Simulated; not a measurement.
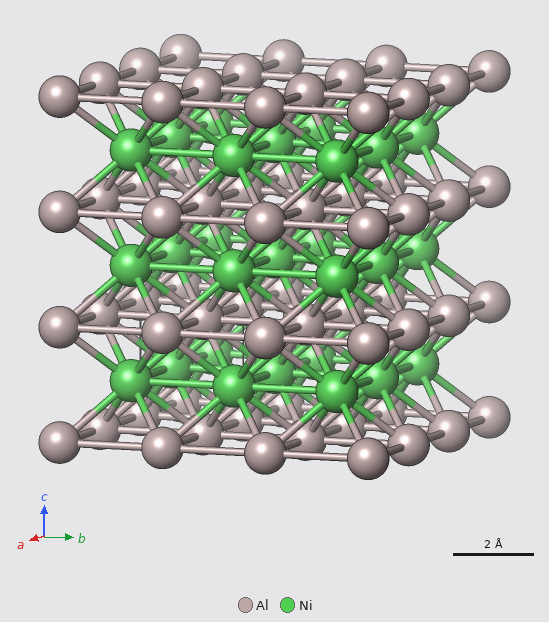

Figure 1. The starting structure (ball-and-stick view of the cell of the calculation, repeated 3 × 3 × 3, seen slightly off an axis).

**Geometry relaxation, with input and output: AlNi (part 1 of 2)**

- system: AlNi (2 atoms in the cell)
- method: DFT, PBEsol, plane waves, PAW, no spin polarisation

The structure derives from a Materials Project entry.

Log
```
Warning: basis.ecutwfc = 400 eV is below the records' recommended 420 eV, and the density's cutoff is lower with it unless basis.ecutrho_ratio is high enough to keep the records' density cutoff: compare with a run at a higher cutoff
The last accepted step is kept in [file] (removed where the run ends without a failure and the disk answers)
Engine: dft, x86_64-unknown-linux-gnu
Pseudopotentials: kind: paw
Pseudopotential: Al, paw, valence charge 3, recommended cutoff 420 eV (normal), Al.paw
Pseudopotential: Ni, paw, valence charge 18, recommended cutoff 420 eV (normal), Ni.paw
Functional definition: PBEsol
  exchange = pbesol_x
  correlation = pbesol_c
Crystal: 2 atoms, lattice volume = 22.459 Å³
Basis set: ecut = 400 eV, 405 PW (Γ), exchange–correlation on 40×40×40 points (8 copies of the dense FFT grid, shifted against one another)
Bands: 15, of which v1, the nominal top of the filled ones, is band 11 counted from 1 (10 counted from 0)
Symmetry: 16 space group operations
Space group: P4/mmm (ITA 123), of the structure as read, at distance tolerance 2.8e-5 Å
k-points: 196 of 1728
Non-local potential: Al, projectors of the file, l = 0: 2, l = 1: 2, l = 2: 1
Non-local potential: Ni, projectors of the file, l = 0: 3, l = 1: 2, l = 2: 3, l = 3: 1
PAW form: soft (Blöchl's): semilocal exchange-correlation on the pseudo side does not see the compensation charge
PAW frozen core: Al, regenerated for the run's functional, and the local potential with it (the file was generated under x = pbe(κ = 0.804, μ = 0.2195149727645171), c = pbe(β = 0.06672455060314922))
PAW frozen core: Ni, regenerated for the run's functional, and the local potential with it (the file was generated under x = pbe(κ = 0.804, μ = 0.2195149727645171), c = pbe(β = 0.06672455060314922))
PAW one-centre angular grid: Al, 110 points (default); XC on 64 Gauss nodes
PAW one-centre angular grid: Ni, 590 points (default); XC on 64 Gauss nodes
Initial density: superposition of atomic densities (neutral atoms: chi_scale 0, normalization atom), corrected by the library's trained network
Initial wavefunctions: pseudopotential atomic-orbital guess
Functional: x = pbesol(κ = 0.804, μ = 0.12345679012345678), c = pbesol(β = 0.046)
SCF iter   1: F=—  HF=-6330.838953 eV  |F-HF|=—  |Δ(HF+E_count)|=         —  Δρ=2.02e-2  dr2=5.28e-2  ethr=1.77e-3  ⟨swp⟩=4.7  Hψ=13332  notcnv=0
preconditioner: auto → none  [metal: Δε(μ)=0.027 eV  Ē_g=10.106 eV  σ=0.100 eV  W_gap=0.15  n_scr=6 (ndim 8)  ℏωp=28.3 eV  f_vac=0.000  D(μ)=0.75/eV (n_scr^D=6)  sad-step TF]
SCF iter   2: F=—  HF=-6330.832324 eV  |F-HF|=—  |Δ(HF+E_count)|=   6.63e-3  Δρ=6.98e-3  dr2=7.25e-3  ethr=2.52e-4  ⟨swp⟩=2.0  Hψ=5128  notcnv=0  defer=43
SCF iter   3: F=—  HF=-6330.831440 eV  |F-HF|=—  |Δ(HF+E_count)|=   8.84e-4  Δρ=1.05e-3  dr2=1.84e-4  ethr=3.45e-5  ⟨swp⟩=1.1  Hψ=2902  notcnv=0  defer=43
SCF iter   4: F=—  HF=-6330.831415 eV  |F-HF|=—  |Δ(HF+E_count)|=   2.52e-5  Δρ=8.66e-5  dr2=6.33e-7  ethr=8.75e-7  ⟨swp⟩=1.7  Hψ=3306  notcnv=0  defer=43
SCF iter   5: F=—  HF=-6330.831435 eV  |F-HF|=—  |Δ(HF+E_count)|=   2.07e-5  Δρ=1.27e-5  dr2=3.07e-8  ethr=3.01e-9  ⟨swp⟩=2.0  Hψ=4620  notcnv=0  defer=43
SCF iter   6: F=-6330.831435 eV  HF=-6330.831435 eV  |F-HF|=5.37e-10  |Δ(HF+E_count)|=   4.13e-9  Δρ=1.61e-6  dr2=2.89e-10  ethr=1.46e-10  ⟨swp⟩=3.7  Hψ=10505  notcnv=0
SCF 1 converged in 6 iterations: F = -6330.831435 eV  dr2 = 2.89e-10
  greatest PAW one-centre occupation: 1.001 electrons in one spin orbital (limit 2), on the Ni atom at site 1 (counted from 0), in its partial waves of l = 1
relax step   1: F+E_penalty+E_count = -6330.83143549 eV  Δ(F+E_penalty+E_count) = +0.000e0 eV  max|allowed force component| = 1.657e-29 eV/Å  Δτ_max = 0.0000 Å  P = +8.326 GPa  Ω = 22.459 Å³  fix = [a, b, gamma]  reactions: a +9.277, b +9.277 GPa  (6 SCF iters, dr2 threshold 1.00e-7 eV, accepted)
Crystal: 2 atoms, lattice volume = 22.737 Å³
Initial density: handed on by an earlier stage of this run
Initial wavefunctions: those handed on with the density
iter 1 solved again at ethr=1.73e-6 eV; its pass at ethr=3.10e-3 eV (dr2=3.64e-4 eV) is discarded
SCF iter   1: F=—  HF=-6330.839743 eV  |F-HF|=—  |Δ(HF+E_count)|=         —  Δρ=1.82e-3  dr2=4.13e-4  ethr=1.73e-6  ⟨swp⟩=2.0  Hψ=18588  notcnv=0
preconditioner: auto → none  [metal: Δε(μ)=0.043 eV  Ē_g=10.064 eV  σ=0.100 eV  W_gap=0.24  n_scr=6 (ndim 8)  ℏωp=28.1 eV  f_vac=0.000  D(μ)=0.62/eV (n_scr^D=2)]
SCF iter   2: F=—  HF=-6330.839656 eV  |F-HF|=—  |Δ(HF+E_count)|=   8.67e-5  Δρ=4.85e-4  dr2=1.94e-5  ethr=1.73e-6  ⟨swp⟩=1.3  Hψ=3122  notcnv=0
SCF iter   3: F=—  HF=-6330.839649 eV  |F-HF|=—  |Δ(HF+E_count)|=   7.02e-6  Δρ=1.39e-4  dr2=1.85e-6  ethr=9.24e-8  ⟨swp⟩=2.3  Hψ=4501  notcnv=0
iter 4 did not close the SCF: its close was put off for the readings that it lacked (scf_convergence_deferred on its scf_iter line)
SCF iter   4: F=-6330.839648 eV  HF=-6330.839648 eV  |F-HF|=3.53e-8  |Δ(HF+E_count)|=   6.82e-7  Δρ=2.28e-5  dr2=6.42e-8  ethr=8.82e-9  ⟨swp⟩=2.5  Hψ=4839  notcnv=0
iter 5 did not close the SCF: its close was put off for the readings that it lacked (scf_convergence_deferred on its scf_iter line)
SCF iter   5: F=-6330.839648 eV  HF=-6330.839648 eV  |F-HF|=7.28e-11  |Δ(HF+E_count)|=   3.90e-9  Δρ=1.33e-6  dr2=2.14e-10  ethr=3.06e-10  ⟨swp⟩=1.1  Hψ=3062  notcnv=0
SCF iter   6: F=-6330.839648 eV  HF=-6330.839648 eV  |F-HF|=1.82e-12  |Δ(HF+E_count)|=  3.91e-11  Δρ=1.35e-7  dr2=3.37e-12  ethr=1.02e-12  ⟨swp⟩=1.2  Hψ=8524  notcnv=0
SCF 2 converged in 6 iterations: F = -6330.839648 eV  dr2 = 3.37e-12
relax step   2: F+E_penalty+E_count = -6330.83964819 eV  Δ(F+E_penalty+E_count) = -8.213e-3 eV  max|allowed force component| = 2.431e-29 eV/Å  Δτ_max = 0.0000 Å  P = +5.857 GPa  Ω = 22.737 Å³  energy of the carried Pulay correction = -2.668e-4 eV  fix = [a, b, gamma]  reactions: a +7.113, b +7.113 GPa  (6 SCF iters, dr2 threshold 2.00e-7 eV, accepted)
Crystal: 2 atoms, lattice volume = 23.040 Å³
Basis set: ecut = 400 eV, 421 PW (Γ), exchange–correlation on 40×40×40 points (8 copies of the dense FFT grid, shifted against one another)
iter 1 solved again at ethr=1.53e-6 eV; its pass at ethr=3.10e-3 eV (dr2=3.22e-4 eV) is discarded
SCF iter   1: F=—  HF=-6330.842682 eV  |F-HF|=—  |Δ(HF+E_count)|=         —  Δρ=1.75e-3  dr2=3.83e-4  ethr=1.53e-6  ⟨swp⟩=2.1  Hψ=19199  notcnv=0
preconditioner: auto → none  [metal: Δε(μ)=0.073 eV  Ē_g=9.962 eV  σ=0.100 eV  W_gap=0.38  n_scr=6 (ndim 8)  ℏωp=27.9 eV  f_vac=0.000  D(μ)=0.56/eV (n_scr^D=0)]
SCF iter   2: F=—  HF=-6330.842593 eV  |F-HF|=—  |Δ(HF+E_count)|=   8.86e-5  Δρ=4.74e-4  dr2=1.89e-5  ethr=1.53e-6  ⟨swp⟩=1.4  Hψ=3213  notcnv=0
SCF iter   3: F=—  HF=-6330.842575 eV  |F-HF|=—  |Δ(HF+E_count)|=   1.77e-5  Δρ=1.32e-4  dr2=1.67e-6  ethr=9.01e-8  ⟨swp⟩=2.4  Hψ=4698  notcnv=0
iter 4 did not close the SCF: its close was put off for the readings that it lacked (scf_convergence_deferred on its scf_iter line)
SCF iter   4: F=-6330.842575 eV  HF=-6330.842575 eV  |F-HF|=4.22e-8  |Δ(HF+E_count)|=   6.89e-7  Δρ=2.41e-5  dr2=7.32e-8  ethr=7.95e-9  ⟨swp⟩=2.5  Hψ=4745  notcnv=0
iter 5 did not close the SCF: its close was put off for the readings that it lacked (scf_convergence_deferred on its scf_iter line)
SCF iter   5: F=-6330.842575 eV  HF=-6330.842575 eV  |F-HF|=2.15e-10  |Δ(HF+E_count)|=   4.43e-9  Δρ=2.12e-6  dr2=4.79e-10  ethr=3.49e-10  ⟨swp⟩=1.1  Hψ=3069  notcnv=0
SCF iter   6: F=-6330.842575 eV  HF=-6330.842575 eV  |F-HF|=0.00e0  |Δ(HF+E_count)|=  7.82e-11  Δρ=1.36e-7  dr2=3.88e-12  ethr=2.28e-12  ⟨swp⟩=1.3  Hψ=8533  notcnv=0
SCF 3 converged in 6 iterations: F = -6330.842575 eV  dr2 = 3.88e-12
relax step   3: F+E_penalty+E_count = -6330.84257477 eV  Δ(F+E_penalty+E_count) = -2.927e-3 eV  max|allowed force component| = 0.000e0 eV/Å  Δτ_max = 0.0000 Å  P = +3.340 GPa  Ω = 23.040 Å³  energy of the carried Pulay correction = -5.529e-4 eV  fix = [a, b, gamma]  reactions: a +4.969, b +4.969 GPa  (6 SCF iters, dr2 threshold 2.00e-7 eV, accepted)
Crystal: 2 atoms, lattice volume = 23.047 Å³
iter 1 solved again at ethr=1.09e-9 eV; its pass at ethr=3.10e-3 eV (dr2=2.29e-7 eV) is discarded
SCF iter   1: F=—  HF=-6330.842570 eV  |F-HF|=—  |Δ(HF+E_count)|=         —  Δρ=3.94e-5  dr2=1.85e-7  ethr=1.09e-9  ⟨swp⟩=2.9  Hψ=17951  notcnv=0
preconditioner: auto → none  [metal: Δε(μ)=0.069 eV  Ē_g=9.956 eV  σ=0.100 eV  W_gap=0.36  n_scr=6 (ndim 8)  ℏωp=27.9 eV  f_vac=0.000  D(μ)=0.56/eV (n_scr^D=2)]
iter 2 did not close the SCF: its close was put off for the readings that it lacked (scf_convergence_deferred on its scf_iter line)
SCF iter   2: F=-6330.842570 eV  HF=-6330.842570 eV  |F-HF|=1.11e-8  |Δ(HF+E_count)|=   2.48e-7  Δρ=1.17e-5  dr2=1.20e-8  ethr=8.82e-10  ⟨swp⟩=2.2  Hψ=3886  notcnv=0
iter 3 did not close the SCF: its close was put off for the readings that it lacked (scf_convergence_deferred on its scf_iter line)
SCF iter   3: F=-6330.842570 eV  HF=-6330.842570 eV  |F-HF|=6.97e-10  |Δ(HF+E_count)|=   8.84e-9  Δρ=2.75e-6  dr2=7.08e-10  ethr=5.72e-11  ⟨swp⟩=2.3  Hψ=4673  notcnv=0
iter 4 did not close the SCF: its close was put off for the readings that it lacked (scf_convergence_deferred on its scf_iter line)
SCF iter   4: F=-6330.842570 eV  HF=-6330.842570 eV  |F-HF|=3.55e-11  |Δ(HF+E_count)|=  3.13e-10  Δρ=6.30e-7  dr2=5.92e-11  ethr=3.37e-12  ⟨swp⟩=2.5  Hψ=4726  notcnv=0
iter 5 did not close the SCF: its close was put off for the readings that it lacked (scf_convergence_deferred on its scf_iter line)
SCF iter   5: F=-6330.842570 eV  HF=-6330.842570 eV  |F-HF|=9.09e-13  |Δ(HF+E_count)|=  6.37e-12  Δρ=8.99e-8  dr2=8.74e-13  ethr=1.00e-12  ⟨swp⟩=1.0  Hψ=2940  notcnv=0
SCF iter   6: F=-6330.842570 eV  HF=-6330.842570 eV  |F-HF|=9.09e-13  |Δ(HF+E_count)|=    0.00e0  Δρ=2.51e-8  dr2=1.38e-13  ethr=1.00e-12  ⟨swp⟩=1.4  Hψ=6756  notcnv=0
SCF 4 converged in 6 iterations: F = -6330.842570 eV  dr2 = 1.38e-13
relax step   4: F+E_penalty+E_count = -6330.84256963 eV  Δ(F+E_penalty+E_count) = +5.143e-6 eV  max|allowed force component| = 4.437e-31 eV/Å  Δτ_max = 0.0000 Å  P = +3.279 GPa  Ω = 23.047 Å³  energy of the carried Pulay correction = -5.600e-4 eV  fix = [a, b, gamma]  reactions: a +4.917, b +4.917 GPa  (6 SCF iters, dr2 threshold 1.68e-8 eV, accepted)
Initial wavefunctions: pseudopotential atomic-orbital guess (no wavefunctions were taken with the density)
iter 1 solved again at ethr=2.55e-8 eV; its pass at ethr=3.10e-3 eV (dr2=5.36e-6 eV) is discarded
SCF iter   1: F=—  HF=-6330.843409 eV  |F-HF|=—  |Δ(HF+E_count)|=         —  Δρ=9.56e-4  dr2=5.15e-6  ethr=2.55e-8  ⟨swp⟩=3.0  Hψ=22373  notcnv=0
SCF iter   2: F=—  HF=-6330.843402 eV  |F-HF|=—  |Δ(HF+E_count)|=   6.83e-6  Δρ=4.82e-4  dr2=1.65e-6  ethr=2.45e-8  ⟨swp⟩=1.0  Hψ=2940  notcnv=0
SCF iter   3: F=—  HF=-6330.843393 eV  |F-HF|=—  |Δ(HF+E_count)|=   8.88e-6  Δρ=4.16e-5  dr2=1.53e-7  ethr=7.83e-9  ⟨swp⟩=1.0  Hψ=2940  notcnv=0
SCF iter   4: F=—  HF=-6330.843393 eV  |F-HF|=—  |Δ(HF+E_count)|=   4.94e-8  Δρ=6.80e-6  dr2=1.11e-9  ethr=7.27e-10  ⟨swp⟩=2.2  Hψ=4062  notcnv=0
SCF iter   5: F=—  HF=-6330.843393 eV  |F-HF|=—  |Δ(HF+E_count)|=   1.78e-9  Δρ=3.47e-7  dr2=1.88e-11  ethr=5.31e-12  ⟨swp⟩=1.9  Hψ=4033  notcnv=0
SCF iter   6: F=-6330.843393 eV  HF=-6330.843393 eV  |F-HF|=9.09e-13  |Δ(HF+E_count)|=  3.64e-12  Δρ=4.75e-8  dr2=1.49e-13  ethr=1.00e-12  ⟨swp⟩=5.0  Hψ=11411  notcnv=0
SCF 5 converged in 6 iterations: F = -6330.843393 eV  dr2 = 1.49e-13
relax step   5: F+E_penalty+E_count = -6330.84339332 eV  Δ(F+E_penalty+E_count) = -8.237e-4 eV  max|allowed force component| = 1.119e-29 eV/Å  Δτ_max = 0.0000 Å  P = +3.354 GPa  Ω = 23.047 Å³  fix = [a, b, gamma]  reactions: a +4.948, b +4.948 GPa  stress off target by 1.68e-1 GPa on what of the cell is left free  SCF on the basis re-selected at this cell (its energy is not comparable with the rows above)  (6 SCF iters)
basis re-selected at this cell: Δ(F+E_penalty+E_count) = -8.237e-4 eV, ΔP = +0.076 GPa vs the last step (what re-selecting the basis moved, of the pressure what is left beyond the Pulay correction that the steps carried, after the strain that the cell walked since its last selection, with what the two solves' SCF thresholds leave and, on support functions, any second-order correction that the steps lacked; it is no measure of the basis error at this ecutwfc). This SCF's stress stands 1.68e-1 GPa from its target on what of the cell is left free (relax.cell.stress_tol is 1.50e-2 GPa) and its largest allowed force component is 1.12e-29 eV/Å (relax.f_tol is 8.00e-3 eV/Å): not within both, so this SCF does not close the relaxation
Crystal: 2 atoms, lattice volume = 23.063 Å³
iter 1 solved again at ethr=3.79e-9 eV; its pass at ethr=3.10e-3 eV (dr2=7.97e-7 eV) is discarded
SCF iter   1: F=—  HF=-6330.843388 eV  |F-HF|=—  |Δ(HF+E_count)|=         —  Δρ=8.36e-5  dr2=8.35e-7  ethr=3.79e-9  ⟨swp⟩=2.5  Hψ=17167  notcnv=0
preconditioner: auto → none  [metal: Δε(μ)=0.068 eV  Ē_g=9.950 eV  σ=0.100 eV  W_gap=0.36  n_scr=6 (ndim 8)  ℏωp=27.9 eV  f_vac=0.000  D(μ)=0.56/eV (n_scr^D=2)]
iter 2 did not close the SCF: its close was put off for the readings that it lacked (scf_convergence_deferred on its scf_iter line)
SCF iter   2: F=-6330.843387 eV  HF=-6330.843387 eV  |F-HF|=4.40e-8  |Δ(HF+E_count)|=   1.90e-7  Δρ=2.37e-5  dr2=4.59e-8  ethr=3.79e-9  ⟨swp⟩=2.4  Hψ=4140  notcnv=0
iter 3 did not close the SCF: its close was put off for the readings that it lacked (scf_convergence_deferred on its scf_iter line)
SCF iter   3: F=-6330.843387 eV  HF=-6330.843387 eV  |F-HF|=3.26e-9  |Δ(HF+E_count)|=   3.70e-8  Δρ=6.05e-6  dr2=3.38e-9  ethr=2.19e-10  ⟨swp⟩=2.1  Hψ=4772  notcnv=0
iter 4 did not close the SCF: its close was put off for the readings that it lacked (scf_convergence_deferred on its scf_iter line)
SCF iter   4: F=-6330.843387 eV  HF=-6330.843387 eV  |F-HF|=1.18e-10  |Δ(HF+E_count)|=   1.59e-9  Δρ=1.21e-6  dr2=2.03e-10  ethr=1.61e-11  ⟨swp⟩=2.5  Hψ=4826  notcnv=0
iter 5 did not close the SCF: its close was put off for the readings that it lacked (scf_convergence_deferred on its scf_iter line)
SCF iter   5: F=-6330.843387 eV  HF=-6330.843387 eV  |F-HF|=0.00e0  |Δ(HF+E_count)|=  1.55e-11  Δρ=1.45e-7  dr2=1.82e-12  ethr=1.00e-12  ⟨swp⟩=1.1  Hψ=2955  notcnv=0
SCF iter   6: F=-6330.843387 eV  HF=-6330.843387 eV  |F-HF|=1.82e-12  |Δ(HF+E_count)|=    0.00e0  Δρ=2.08e-8  dr2=9.72e-14  ethr=1.00e-12  ⟨swp⟩=1.0  Hψ=6673  notcnv=0
SCF 6 converged in 6 iterations: F = -6330.843387 eV  dr2 = 9.72e-14
```

Cost: the run behind this (2 atoms in its input) needed 33 s (wall time) on one thread of Intel Xeon Platinum 8259CL (Skylake/Cascade Lake), with a peak memory of 0.41 GiB. Launch command: `dft run input.yaml --threads 1 --pin off --max-ram 2560MiB --backend cpu --events-out ev --progress --plain --runs-dir out`. The host was shared with other jobs. The program was a development build.
